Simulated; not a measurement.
Run report: SnO₂, geometry relaxation (part 1 of 2)

The run: geometry relaxation of SnO₂ (Pnnm, 6 atoms in the cell). Method and program: DFT LDA, scalar-relativistic, plane waves, PAW, PAW set soft_1, no spin polarisation.

The structure derives from a Materials Project entry.

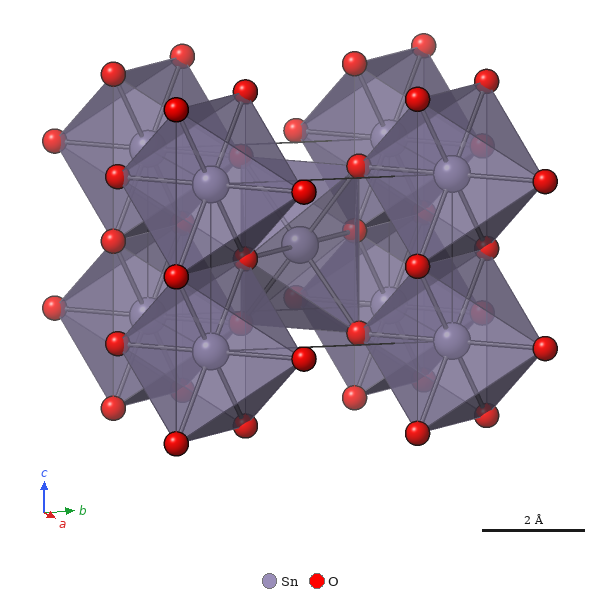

*The input geometry (polyhedral view of the cell of the calculation, seen slightly off an axis; polyhedra are completed across the faces of the cell).*

### Input
```yaml
crystal:
  lattice:
    - [4.6520755655, 0.0, 0.0]
    - [0.0, 4.9416560118, 0.0]
    - [0.0, 0.0, 3.3381244473]
  atoms:
    - { symbol: Sn, position: [0.5, 0.5, 0.5] }
    - { symbol: Sn, position: [0.0, 0.0, 0.0] }
    - { symbol: O, position: [0.3059920358, 0.3061675029, 0.0] }
    - { symbol: O, position: [0.8059920358, 0.1938324971, 0.5] }
    - { symbol: O, position: [0.1940079642, 0.8061675029, 0.5] }
    - { symbol: O, position: [0.6940079642, 0.6938324971, 0.0] }
basis:
  ecutwfc: 520.0
kpoints:
  mp_grid: { grid: [6, 6, 10] }
hamiltonian:
  xc: lda
  pseudopotentials: { kind: paw, paw: { folder: soft_1 } }
scf:
  occupations: { method: gaussian, width: 0.05 }
output:
  forces: true
  stress: true
  eigenvalues: true
  write_density: true
  write_potential: true
  elf: true
  volumetric_format: npy
relax:
  adjacent_minimum: "off"
  f_tol: 0.01
  max_steps: 30
```

Machine: 2 threads of Arm Neoverse N1, 98 GiB of memory available, shared host.

Run as:
```bash
dft run input.yaml --threads 2 --pin off --max-ram 4096MiB --backend cpu --events-out ev --progress --plain --runs-dir out
```

### Output
```
Warning: [file] the record states the generating functional pbe (its physics header spells it `PBE`), which answers neither for hamiltonian.xc's functional nor for the lda family's — results may be inconsistent (PPs are generated against a specific XC)
Warning: [file] the record states the generating functional pbe (its physics header spells it `PBE`), which answers neither for hamiltonian.xc's functional nor for the lda family's — results may be inconsistent (PPs are generated against a specific XC)
Warning: output.stress: scf.convergence.dr2_threshold = 1e-7 eV (the SCF's general default) is looser than the 6e-10 eV advised for a printed stress (1e-10 eV for each atom of the cell: 6). What an SCF threshold leaves in a stress goes as its square root, and in the free energy as the threshold itself, and one threshold admits the most on a small cell: of the crystals measured, under no hybrid functional and no lock of the moments, on runs that ended without the residual-converged pass, on stresses that held no estimate of that error, the worst erred by over 100 MPa in a component at 1e-7 eV an atom and by under 5 at 1e-10. Every solve of this run answers to scf.convergence.dr2_threshold, and the tensor of one is reported: a single SCF on the reported geometry and on this run's grids (its basis.xc_grid and basis.ecutrho_ratio typed), with scf.convergence.dr2_threshold at 6e-10 eV or tighter, prints it and tightens no other solve. Else set scf.convergence.dr2_threshold to 6e-10 eV or tighter. The threshold is an SCF's pass mark: one that does not reach it within its budget of iterations ends unconverged, or closes short of it on a stop that the run arms, and scf.convergence.dr2_threshold's page says what that costs each kind of run
Engine: dft, aarch64-unknown-linux-gnu
Pseudopotentials: kind: paw
Pseudopotential: Sn, paw, valence charge 14, recommended cutoff 420 eV (normal), [file]
Pseudopotential: O, paw, valence charge 6, recommended cutoff 420 eV (normal), [file]
Functional definition: SPW92
  exchange = slater_x
  correlation = pw_c
Crystal: 6 atoms, lattice volume = 76.740 Å³
Basis set: ecut = 520 eV, 2091 PW (Γ)
Bands: 32, of which v1, the nominal top of the filled ones, is band 26 counted from 1 (25 counted from 0)
Symmetry: 8 space group operations
Space group: Pnnm (ITA 58), of the structure as read, at distance tolerance 4.2e-5 Å
k-points: 96 of 360
Non-local potential: Sn, projectors of the file, l = 0: 2, l = 1: 2, l = 2: 2, l = 3: 1
Non-local potential: O, projectors of the file, l = 0: 2, l = 1: 2, l = 2: 1
PAW form: soft (Blöchl's): semilocal exchange-correlation on the pseudo side does not see the compensation charge
PAW frozen core: Sn, regenerated for the run's functional, and the local potential with it (the file was generated under x = pbe(κ = 0.804, μ = 0.2195149727645171), c = pbe(β = 0.06672455060314922))
PAW frozen core: O, regenerated for the run's functional, and the local potential with it (the file was generated under x = pbe(κ = 0.804, μ = 0.2195149727645171), c = pbe(β = 0.06672455060314922))
PAW one-centre angular grid: Sn, 590 points (default); XC on 64 Gauss nodes
PAW one-centre angular grid: O, 110 points (default); XC on 64 Gauss nodes
Initial density: superposition of atomic densities (chi_scale 0.1, normalization cell, long waves kept (reshape's long-wave potential 0.00 eV rms))
Initial wavefunctions: pseudopotential atomic-orbital guess
Functional: x = slater, c = lda
SCF iter   1: F=—  HF=-13980.755971 eV  |F-HF|=—  |Δ(HF+E_count)|=         —  Δρ=6.20e-2  dr2=2.04e0  ethr=3.10e-3  ⟨swp⟩=6.1  Hψ=14299  notcnv=0  defer=1
preconditioner: auto → Resta (q_TF=auto, 2.557 Å⁻¹)  ε∞=3.6  [insulator: Δε(μ)=0.606 eV  Ē_g=19.140 eV  σ=0.050 eV  W_gap=1.00  n_scr=20 (ndim 8)  ℏωp=30.6 eV  f_vac=0.000  D(μ)=0.00/eV (n_scr^D=0)  ε∞_Penn≈3.6]
SCF iter   2: F=—  HF=-13980.349313 eV  |F-HF|=—  |Δ(HF+E_count)|=   4.07e-1  Δρ=3.21e-2  dr2=5.65e-1  ethr=3.10e-3  ⟨swp⟩=2.0  Hψ=4244  notcnv=0  defer=172
SCF iter   3: F=—  HF=-13980.199691 eV  |F-HF|=—  |Δ(HF+E_count)|=   1.50e-1  Δρ=4.14e-3  dr2=9.77e-3  ethr=1.09e-3  ⟨swp⟩=2.6  Hψ=4897  notcnv=0  defer=172
SCF iter   4: F=—  HF=-13980.198886 eV  |F-HF|=—  |Δ(HF+E_count)|=   8.05e-4  Δρ=9.01e-4  dr2=4.38e-4  ethr=1.88e-5  ⟨swp⟩=2.0  Hψ=4302  notcnv=0  defer=172
SCF iter   5: F=—  HF=-13980.199050 eV  |F-HF|=—  |Δ(HF+E_count)|=   1.64e-4  Δρ=2.22e-4  dr2=3.55e-5  ethr=8.43e-7  ⟨swp⟩=2.8  Hψ=5052  notcnv=0  defer=172
SCF iter   6: F=-13980.199052 eV  HF=-13980.199053 eV  |F-HF|=1.01e-6  |Δ(HF+E_count)|=   2.68e-6  Δρ=5.35e-5  dr2=1.81e-6  ethr=4.81e-9  ⟨swp⟩=15.5  Hψ=28559  notcnv=0
SCF 1 converged in 6 iterations: F = -13980.199052 eV  dr2 = 1.81e-6
  greatest PAW one-centre occupation: 0.997 electrons in one spin orbital (limit 2), on the Sn atom at site 1 (counted from 0), in its partial waves of l = 2
relax step   1: F+E_penalty+E_count = -13980.19905203 eV  Δ(F+E_penalty+E_count) = +0.000e0 eV  max|allowed force component| = 1.945e-1 eV/Å  Δτ_max = 0.0000 Å  (6 SCF iters, dr2 threshold 2.50e-6 eV, accepted)
Initial density: handed on by an earlier stage of this run
Initial wavefunctions: those handed on with the density
iter 1 solved again at ethr=1.62e-6 eV; its pass at ethr=3.10e-3 eV (dr2=8.42e-4 eV) is discarded
SCF iter   1: F=—  HF=-13980.205872 eV  |F-HF|=—  |Δ(HF+E_count)|=         —  Δρ=1.84e-3  dr2=8.98e-4  ethr=1.62e-6  ⟨swp⟩=2.0  Hψ=9882  notcnv=0  defer=172
preconditioner: auto → Resta (q_TF=auto, 2.557 Å⁻¹)  ε∞=3.7  [insulator: Δε(μ)=0.241 eV  Ē_g=18.682 eV  σ=0.050 eV  W_gap=1.00  n_scr=20 (ndim 8)  ℏωp=30.6 eV  f_vac=0.020  D(μ)=0.00/eV (n_scr^D=0)  ε∞_Penn≈3.7]
SCF iter   2: F=—  HF=-13980.205680 eV  |F-HF|=—  |Δ(HF+E_count)|=   1.91e-4  Δρ=9.56e-4  dr2=2.79e-4  ethr=1.62e-6  ⟨swp⟩=1.0  Hψ=2900  notcnv=0  defer=172
SCF iter   3: F=—  HF=-13980.205603 eV  |F-HF|=—  |Δ(HF+E_count)|=   7.76e-5  Δρ=9.10e-5  dr2=4.81e-6  ethr=5.37e-7  ⟨swp⟩=2.0  Hψ=4043  notcnv=0  defer=172
SCF iter   4: F=-13980.205602 eV  HF=-13980.205603 eV  |F-HF|=8.76e-7  |Δ(HF+E_count)|=   1.48e-7  Δρ=5.06e-5  dr2=1.40e-6  ethr=4.55e-9  ⟨swp⟩=16.2  Hψ=28656  notcnv=0
SCF 2 converged in 4 iterations: F = -13980.205602 eV  dr2 = 1.40e-6
  Residual-converged pass: ⟨swp⟩=1.0  Hψ=3457  notcnv=0  max |occ|·‖R‖ = 7.1e-9 eV (tolerance 1.0e-8 eV)  dr2=1.40e-6  dr2_onsite=1.01e-7  max |Δocc| = 2.1e-15
relax step   2: F+E_penalty+E_count = -13980.20560181 eV  Δ(F+E_penalty+E_count) = -6.550e-3 eV  max|allowed force component| = 7.081e-2 eV/Å  Δτ_max = 0.0117 Å  (4 SCF iters, dr2 threshold 2.36e-6 eV, accepted)
SCF iter   1: F=—  HF=-13980.206787 eV  |F-HF|=—  |Δ(HF+E_count)|=         —  Δρ=1.51e-3  dr2=4.92e-4  ethr=1.19e-5  ⟨swp⟩=2.0  Hψ=6547  notcnv=0  defer=172
preconditioner: auto → Resta (q_TF=auto, 2.557 Å⁻¹)  ε∞=3.7  [insulator: Δε(μ)=0.270 eV  Ē_g=18.680 eV  σ=0.050 eV  W_gap=1.00  n_scr=20 (ndim 8)  ℏωp=30.6 eV  f_vac=0.020  D(μ)=0.00/eV (n_scr^D=0)  ε∞_Penn≈3.7]
SCF iter   2: F=—  HF=-13980.206712 eV  |F-HF|=—  |Δ(HF+E_count)|=   7.52e-5  Δρ=7.69e-4  dr2=1.57e-4  ethr=9.47e-7  ⟨swp⟩=1.0  Hψ=3840  notcnv=0  defer=172
SCF iter   3: F=—  HF=-13980.206678 eV  |F-HF|=—  |Δ(HF+E_count)|=   3.39e-5  Δρ=6.08e-5  dr2=2.43e-6  ethr=3.02e-7  ⟨swp⟩=2.6  Hψ=4197  notcnv=0  defer=172
SCF iter   4: F=—  HF=-13980.206678 eV  |F-HF|=—  |Δ(HF+E_count)|=   2.21e-7  Δρ=3.59e-5  dr2=7.42e-7  ethr=6.03e-10  ⟨swp⟩=15.9  Hψ=27276  notcnv=0
SCF iter   5: F=-13980.206678 eV  HF=-13980.206678 eV  |F-HF|=1.58e-8  |Δ(HF+E_count)|=   1.05e-7  Δρ=1.20e-5  dr2=8.33e-8  ethr=6.03e-10  ⟨swp⟩=11.4  Hψ=23689  notcnv=0
SCF 3 converged in 5 iterations: F = -13980.206678 eV  dr2 = 8.33e-8
relax step   3: F+E_penalty+E_count = -13980.20667794 eV  Δ(F+E_penalty+E_count) = -1.076e-3 eV  max|allowed force component| = 4.564e-3 eV/Å  Δτ_max = 0.0098 Å  (5 SCF iters, dr2 threshold 3.13e-7 eV, accepted)
iter 1 solved again at ethr=1.60e-10 eV; its pass at ethr=3.10e-3 eV (dr2=8.33e-8 eV) is discarded
SCF iter   1: F=—  HF=-13980.206678 eV  |F-HF|=—  |Δ(HF+E_count)|=         —  Δρ=1.20e-5  dr2=8.33e-8  ethr=1.60e-10  ⟨swp⟩=1.0  Hψ=8448  notcnv=0
preconditioner: auto → Resta (q_TF=auto, 2.557 Å⁻¹)  ε∞=3.7  [insulator: Δε(μ)=0.273 eV  Ē_g=18.679 eV  σ=0.050 eV  W_gap=1.00  n_scr=20 (ndim 8)  ℏωp=30.6 eV  f_vac=0.020  D(μ)=0.00/eV (n_scr^D=0)  ε∞_Penn≈3.7]
SCF iter   2: F=-13980.206678 eV  HF=-13980.206678 eV  |F-HF|=6.64e-9  |Δ(HF+E_count)|=  1.07e-10  Δρ=5.40e-6  dr2=2.20e-8  ethr=1.60e-10  ⟨swp⟩=9.0  Hψ=19179  notcnv=0
SCF 4 converged in 2 iterations: F = -13980.206678 eV  dr2 = 2.20e-8
  greatest PAW one-centre occupation: 0.997 electrons in one spin orbital (limit 2), on the Sn atom at site 0 (counted from 0), in its partial waves of l = 2
relax step   4: F+E_penalty+E_count = -13980.20667796 eV  Δ(F+E_penalty+E_count) = -2.253e-8 eV  max|allowed force component| = 4.549e-3 eV/Å  Δτ_max = 0.0000 Å  (2 SCF iters, accepted)
```

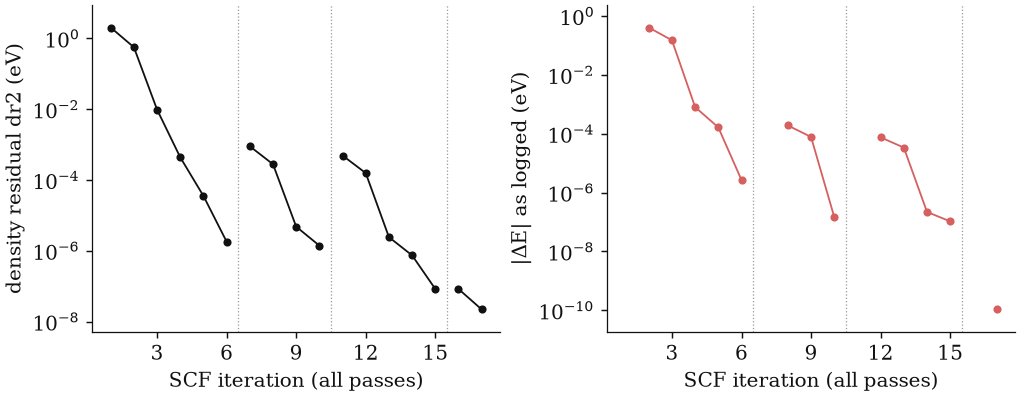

*Convergence of the self-consistent field: density residual dr2 and size of the energy change against the SCF iteration. The dotted lines part the SCF passes of the relaxation: geometry steps, rejected trials and re-solves on a re-selected basis.*

The passes take 6, 4, 5 and 2 iterations.

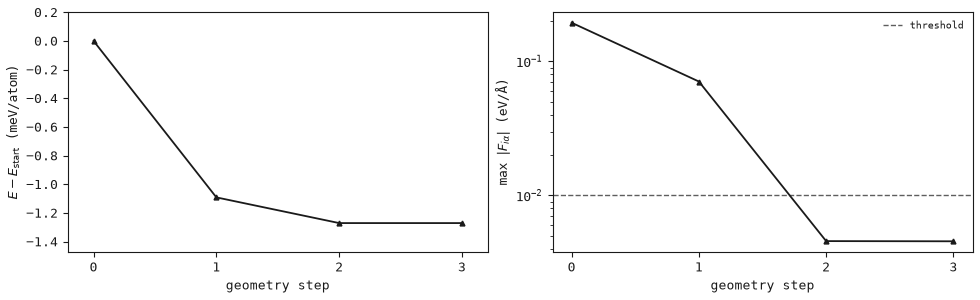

*Progress of the relaxation, step by step (the first geometry is step 0 here and step 1 in the log).*

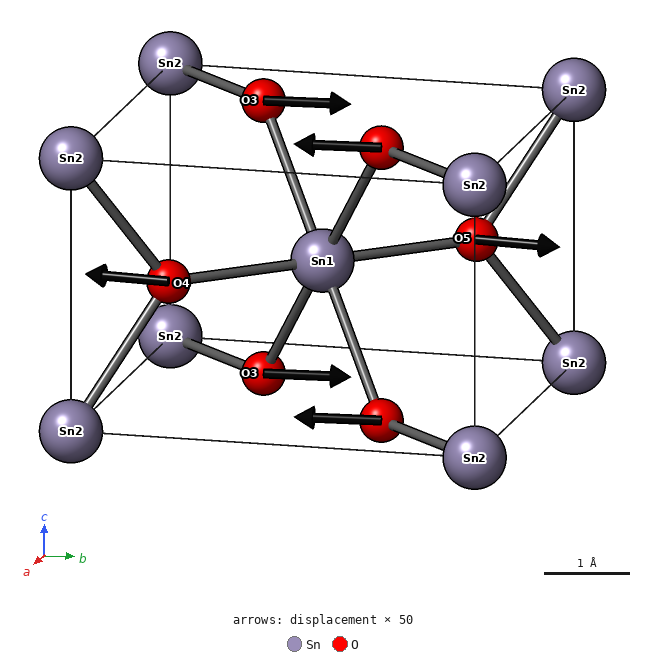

*The starting structure with the displacements as black arrows, magnified 50 times (ball-and-stick view of the cell of the calculation, seen slightly off an axis).*

After 3 geometry steps the energy has fallen by 1.3 meV per atom. The largest force component goes from 0.19 to 0.0045 eV/Å. The largest moves, 0.021 Å, are those of O3, O4, O5 and O6. Sn stays in place. The lattice vectors keep their values. Among the contacts that change: Sn1–O4 2.077 → 2.091 Å, Sn1–O3 2.126 → 2.117 Å. The space group stays Pnnm (No. 58). (Atoms are counted from 1 in the order of the input.)

Cost: the LDA relaxation behind this (6 atoms in its input) took 66 s of wall time on 2 threads of Arm Neoverse N1. The machine was shared, so the time is rough. The program was a development build.
